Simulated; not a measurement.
# ZrH₃Cl₃O: nudged elastic band

- system: ZrH₃Cl₃O
- method: RKS PBE0-D4/def2-SVP

Figures and captions count atoms from 1; the log counts them from 0 in places.

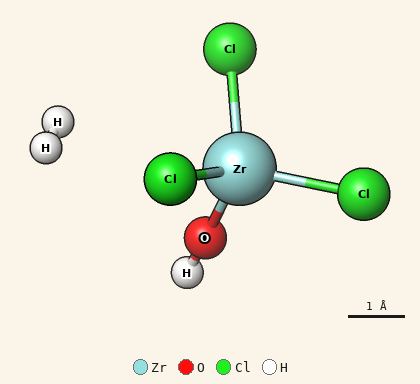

The input geometry (ball-and-stick view, seen at a tilt). Sticks mark near contacts.

Summary:

| quantity | value |
| --- | --- |
| outcome | converged |
| highest image above the start | 1.358 eV |
| highest image above the end | 0.468 eV |
| dipole moment (one image of the band) | 3.16 D |
| hardware | 8 threads of Arm Neoverse V1, 23 GiB of memory available, shared host |
| wall time | 2.4 min (CPU time 15 min) |
| peak memory | 0.54 GiB |

The input:
```yaml
crystal:
  periodic: [false, false, false]
  atoms:
    - {symbol: Zr, position_ang: [0.009770, -0.306530, -0.974808]}
    - {symbol: O, position_ang: [1.070441, -0.982285, 0.419921]}
    - {symbol: Cl, position_ang: [0.534272, -1.458049, -2.937467]}
    - {symbol: Cl, position_ang: [-2.249857, -0.634275, -0.472698]}
    - {symbol: Cl, position_ang: [0.461726, 1.967490, -1.274133]}
    - {symbol: H, position_ang: [-0.444625, 1.614466, 1.980007]}
    - {symbol: H, position_ang: [-0.983252, 1.116430, 2.120793]}
    - {symbol: H, position_ang: [1.601525, -1.317247, 1.138386]}
basis:
  gaussian: {orbitals: def2-SVP}
hamiltonian: {xc: pbe0, dispersion: d4}
neb:
  images: 5
  climbing: true
  max_iterations: 40
  initial_path: idpp
  final_atoms:
    - {symbol: Zr, position_ang: [-0.592923, 0.205819, -0.559213]}
    - {symbol: O, position_ang: [1.212606, -0.123528, 0.882610]}
    - {symbol: Cl, position_ang: [0.242411, -1.869938, -1.356046]}
    - {symbol: Cl, position_ang: [-2.784377, 0.206360, -1.341478]}
    - {symbol: Cl, position_ang: [0.375551, 2.173296, -1.353064]}
    - {symbol: H, position_ang: [1.008577, -0.054669, 1.820089]}
    - {symbol: H, position_ang: [-1.183510, 0.390798, 1.175423]}
    - {symbol: H, position_ang: [1.721663, -0.928138, 0.731679]}
```

Command:
```bash
dft run in.yaml --threads 8 --pin off --events-out ev --progress --plain --max-ram 19148MiB
```

Log:
```
Functional definition: PBE0
  name "PBE0"
  cite "Adamo & Barone, J. Chem. Phys. 110, 6158 (1999) doi:10.1063/1.478522"
  cite "Perdew, Burke & Ernzerhof, Phys. Rev. Lett. 77, 3865 (1996) doi:10.1103/PhysRevLett.77.3865"
  parent pbe
  parameter a = 0.25
  parameter kappa = 0.804
  parameter beta = 0.06672455060314922
  exchange = (1 - a)*pbe_x(kappa = kappa, mu = beta*pi^2/3) + a*exact_x
  correlation = pbe_c(beta = beta)
1163 factors; integrals over basis functions are off by at most 2.5e-4 eV
mean field evaluation 1: about -40918.4782 eV, gradient 5.4e1 eV
mean field evaluation 2: about -40879.6640 eV, gradient 1.5e2 eV
mean field evaluation 4: about -40923.7430 eV, gradient 4.9e0 eV
mean field evaluation 8: about -40923.8427 eV, gradient 2.7e-1 eV
mean field evaluation 16: about -40923.8430 eV, gradient 1.3e-5 eV
mean field -40923.84296511 eV, -1503.9234897907 hartree, gradient 1.3e-5 eV, S^2 0.000000; 0 other end points of the search recorded, 0 dependent functions left out
the calculation of the forces begins
reference -40923.84303062 eV, -1503.9234921983 hartree; 37, 37 occupied and 77, 77 virtual orbitals, 1163 factors
1168 factors; integrals over basis functions are off by at most 1.0e-3 eV
mean field evaluation 32: about -40922.9453 eV, gradient 2.1e-5 eV
mean field -40922.94532791 eV, -1503.8905022321 hartree, gradient 2.1e-5 eV, S^2 0.000000; 0 other end points of the search recorded, 0 dependent functions left out
[... from here on the field's lines of each further geometry are left out, up to the last ...]
WARN: NEB end point (image 0): max|allowed force component| = 3.740e-1 eV/Å (the criterion of neb.relax_end_points is 1.000e-2). That is over neb.f_tol: it is no minimum, so the barrier can be far off. Relax it first
WARN: NEB end point (image 6): max|allowed force component| = 2.574e-1 eV/Å (the criterion of neb.relax_end_points is 1.000e-2). That is over neb.f_tol: it is no minimum, so the barrier can be far off. Relax it first
NEB iter   1: max|band force component| = 4.574e0 eV/Å  barrier→ = 4.6801 eV  barrier← = 3.7904 eV  Δτ_max = 0.2000 Å  (200 SCF iters)
NEB iter   2: max|band force component| = 3.624e0 eV/Å  barrier→ = 3.1914 eV  barrier← = 2.3017 eV  Δτ_max = 0.2000 Å  (160 SCF iters)
NEB iter   3: max|band force component| = 2.183e1 eV/Å  barrier→ = 2.9816 eV  barrier← = 2.0919 eV  Δτ_max = 0.1021 Å  (154 SCF iters)
NEB iter   4: max|band force component| = 1.398e1 eV/Å  barrier→ = 1.9815 eV  barrier← = 1.0918 eV  Δτ_max = 0.2000 Å  (145 SCF iters)
NEB iter   5: max|band force component| = 4.994e0 eV/Å  barrier→ = 1.4415 eV  barrier← = 0.5518 eV  Δτ_max = 0.2000 Å  (144 SCF iters)
NEB iter   6: max|band force component| = 1.168e0 eV/Å  barrier→ = 1.5450 eV  barrier← = 0.6552 eV  Δτ_max = 0.2000 Å  (145 SCF iters)
NEB iter   7: max|band force component| = 3.498e-1 eV/Å  barrier→ = 1.3604 eV  barrier← = 0.4707 eV  CI = image 4  Δτ_max = 0.0825 Å  (144 SCF iters)
NEB iter   8: max|band force component| = 3.873e-1 eV/Å  barrier→ = 1.3738 eV  barrier← = 0.4840 eV  CI = image 4  Δτ_max = 0.0420 Å  (141 SCF iters)
NEB iter   9: max|band force component| = 2.550e-1 eV/Å  barrier→ = 1.3623 eV  barrier← = 0.4725 eV  CI = image 4  Δτ_max = 0.0413 Å  (134 SCF iters)
NEB iter  10: max|band force component| = 9.946e-2 eV/Å  barrier→ = 1.3592 eV  barrier← = 0.4694 eV  CI = image 4  Δτ_max = 0.0454 Å  (141 SCF iters)
NEB iter  11: max|band force component| = 7.537e-2 eV/Å  barrier→ = 1.3587 eV  barrier← = 0.4689 eV  CI = image 4  Δτ_max = 0.0227 Å  (140 SCF iters)
the calculation of the forces begins
reference -40922.89894521 eV, -1503.8887976992 hartree; 37, 37 occupied and 77, 77 virtual orbitals, 1169 factors
these checks for a lower state are left out or cut short: stability, starts, cluster_reference, orbital_swaps, neighbouring_geometries, increment
1169 factors; integrals over basis functions are off by at most 1.0e-3 eV
mean field evaluation 896: about -40922.9383 eV, gradient 3.2e-6 eV
mean field -40922.93830987 eV, -1503.8902443240 hartree, gradient 3.2e-6 eV, S^2 0.000000; 0 other end points of the search recorded, 0 dependent functions left out
the calculation of the forces begins
reference -40922.93837514 eV, -1503.8902467225 hartree; 37, 37 occupied and 77, 77 virtual orbitals, 1169 factors
NEB iter  12: max|band force component| = 3.440e-2 eV/Å  barrier→ = 1.3580 eV  barrier← = 0.4683 eV  CI = image 4  CI's point: of a kind that is not told: the force calls were inconclusive, a negative curvature could not be distinguished from the path's own, the only one lies far off the path, or fixed occupations may fill a level only in part  Δτ_max = 0.0000 Å  (1169 SCF iters)
```

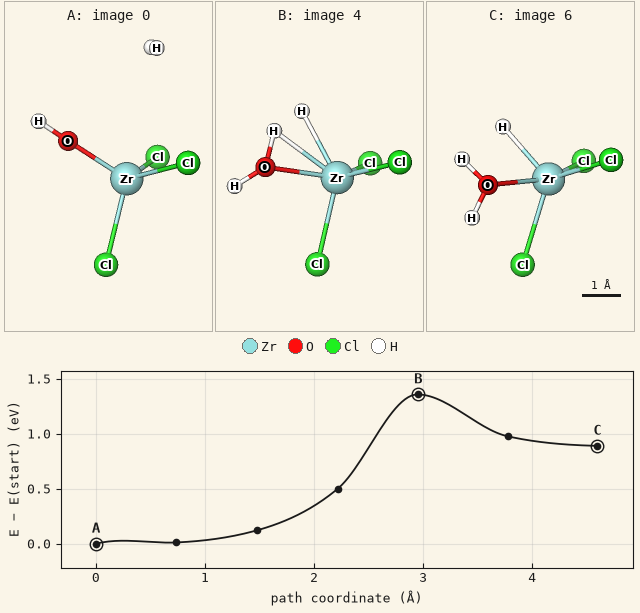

Images of the last band (counted from 0; ball-and-stick, seen at a tilt) above the energy along the path; the line is a cubic interpolation that uses the forces. The highest image is number 4, 1.358 eV above the start and 0.468 eV above the end (the climbing image); the end lies 0.890 eV above the start. The path is 4.60 Å long. The band converged in 12 iterations. The end points carry forces over 0.1 eV/Å, so they aren't fully relaxed minima and the barriers are approximate.

```
Total energy: -40922.69702587 eV, -1503.8813773005 hartree
Atom 0 at    -0.461131     0.189492    -0.473045 Å, force    -0.005756    -0.003908    -0.009425 eV/Å
Atom 1 at     1.378448    -0.103929     0.555922 Å, force    -0.001903    -0.002497     0.014615 eV/Å
Atom 2 at     0.285091    -1.365097    -2.076481 Å, force    -0.009595     0.000824     0.007541 eV/Å
Atom 3 at    -2.653725    -0.568705    -0.193720 Å, force    -0.008567     0.005835    -0.006794 eV/Å
Atom 4 at    -0.489959     2.366096    -1.290382 Å, force     0.005525    -0.004756    -0.001481 eV/Å
Atom 5 at     0.515952     0.054112     1.363345 Å, force     0.026280     0.002480     0.022191 eV/Å
Atom 6 at    -0.496249     0.330149     1.530116 Å, force    -0.008668    -0.014757    -0.014315 eV/Å
Atom 7 at     1.921572    -0.902119     0.584246 Å, force     0.002685     0.016779    -0.012333 eV/Å
Dipole moment:     0.483817    -0.198626     0.400477 e Å
```

The last band as extended XYZ (Å, eV, eV/Å):
```
8
Properties=species:S:1:pos:R:3:forces:R:3 image=0 energy=-40924.05499
Zr    0.0098   -0.3065   -0.9748    0.0314  -0.0156   0.0517
O     1.0704   -0.9823    0.4199   -0.1091   0.0637  -0.1611
Cl    0.5343   -1.4580   -2.9375    0.0237  -0.0483  -0.0766
Cl   -2.2499   -0.6343   -0.4727   -0.0959  -0.0181   0.0246
Cl    0.4617    1.9675   -1.2741    0.0242   0.0966  -0.0114
H    -0.4446    1.6145    1.9800    0.3689   0.3459  -0.0978
H    -0.9833    1.1164    2.1208   -0.3740  -0.3416   0.0962
H     1.6015   -1.3172    1.1384    0.1309  -0.0826   0.1744
8
Properties=species:S:1:pos:R:3:forces:R:3 image=1 energy=-40924.04380
Zr   -0.0814   -0.1884   -0.8921    0.0033  -0.0106  -0.0095
O     1.1299   -0.8206    0.4009    0.0060  -0.0113  -0.0249
Cl    0.3480   -1.3752   -2.8591    0.0005   0.0047  -0.0224
Cl   -2.3083   -0.6017   -0.2763    0.0028  -0.0140   0.0028
Cl    0.2745    2.0914   -1.3066    0.0066  -0.0070   0.0024
H    -0.2041    0.9897    2.0363    0.0083   0.0241   0.0189
H    -0.9459    1.0916    1.9027   -0.0173   0.0122   0.0186
H     1.7874   -1.1868    0.9942   -0.0101   0.0020   0.0140
8
Properties=species:S:1:pos:R:3:forces:R:3 image=2 energy=-40923.93361
Zr   -0.1704   -0.0337   -0.7145    0.0290  -0.0361  -0.0465
O     1.2417   -0.5983    0.4159   -0.0226  -0.1053  -0.0483
Cl    0.2202   -1.3587   -2.5910   -0.0161   0.0453  -0.1368
Cl   -2.4038   -0.5286   -0.1540    0.0239  -0.0710   0.0536
Cl    0.0261    2.2293   -1.3084    0.0438  -0.0440   0.0279
H    -0.0749    0.5864    1.8056   -0.0177   0.1065   0.0801
H    -0.7981    0.8248    1.7700   -0.0778   0.0905   0.0402
H     1.9592   -1.1213    0.7765    0.0376   0.0142   0.0299
8
Properties=species:S:1:pos:R:3:forces:R:3 image=3 energy=-40923.55694
Zr   -0.2560    0.1020   -0.5843    0.2278  -0.1156  -0.1299
O     1.3692   -0.3046    0.3810    0.0155  -0.1583  -0.2690
Cl    0.1998   -1.4112   -2.2923   -0.0925   0.0060  -0.3091
Cl   -2.5180   -0.4640   -0.1551    0.1772  -0.0479   0.1369
Cl   -0.2528    2.3261   -1.3226    0.0846  -0.0706   0.0285
H     0.1147    0.2676    1.6287   -0.4378   0.2648   0.3249
H    -0.6281    0.4880    1.7022   -0.1368   0.1176   0.2362
H     1.9712   -1.0038    0.6423    0.1621   0.0040  -0.0185
8
Properties=species:S:1:pos:R:3:forces:R:3 image=4 energy=-40922.69696
Zr   -0.4611    0.1895   -0.4730   -0.0058  -0.0039  -0.0094
O     1.3784   -0.1039    0.5559   -0.0019  -0.0025   0.0146
Cl    0.2851   -1.3651   -2.0765   -0.0096   0.0008   0.0075
Cl   -2.6537   -0.5687   -0.1937   -0.0086   0.0058  -0.0068
Cl   -0.4900    2.3661   -1.2904    0.0055  -0.0048  -0.0015
H     0.5160    0.0541    1.3633    0.0263   0.0025   0.0222
H    -0.4962    0.3301    1.5301   -0.0087  -0.0148  -0.0143
H     1.9216   -0.9021    0.5842    0.0027   0.0168  -0.0123
8
Properties=species:S:1:pos:R:3:forces:R:3 image=5 energy=-40923.07830
Zr   -0.6666    0.1886   -0.4180   -0.0593   0.0076   0.0233
O     1.3824   -0.0250    0.5525    0.0157   0.0163  -0.0122
Cl    0.3577   -1.4238   -1.8490    0.0237  -0.0257   0.0765
Cl   -2.8497   -0.6131   -0.3203   -0.0715   0.0183  -0.0642
Cl   -0.6212    2.3688   -1.2407   -0.0028   0.0076   0.0069
H     1.1355   -0.0375    1.4902    0.1780  -0.0316   0.0643
H    -0.7043    0.3106    1.4395   -0.0829  -0.0113  -0.0377
H     1.9662   -0.7687    0.3458   -0.0010   0.0187  -0.0568
8
Properties=species:S:1:pos:R:3:forces:R:3 image=6 energy=-40923.16523
Zr   -0.7683    0.0950   -0.3277    0.1058  -0.0004   0.0928
O     1.4242    0.1153    0.4722   -0.2574   0.1377  -0.1828
Cl    0.2082   -1.6140   -1.6571    0.0423  -0.0474  -0.0054
Cl   -3.0385   -0.4007   -0.4492   -0.0825  -0.0190  -0.0123
Cl   -0.5533    2.3090   -1.0282   -0.0006   0.0997  -0.0239
H     1.5146    0.0445    1.4272    0.0611  -0.0389   0.1850
H    -0.8105   -0.0357    1.5089    0.0018  -0.0057  -0.0064
H     2.0235   -0.5134    0.0539    0.1295  -0.1260  -0.0470
```

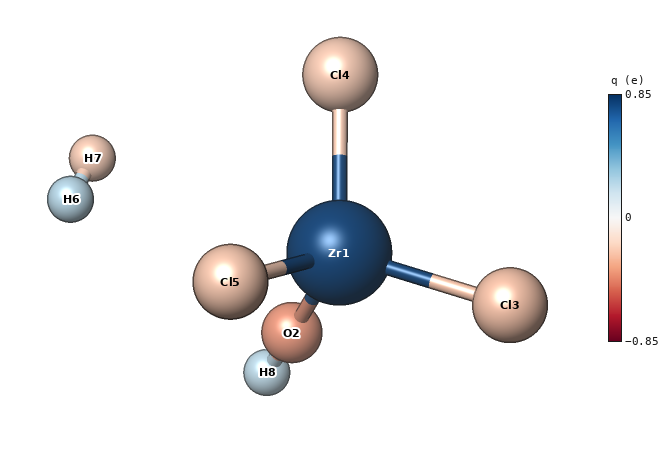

Mulliken charges, as the colour of each atom (ball-and-stick view, seen at a tilt; atoms are numbered from 1 in the order of the input). By element: Zr +0.81, O −0.39, Cl −0.24 to −0.22 and H −0.22 to +0.25 e.
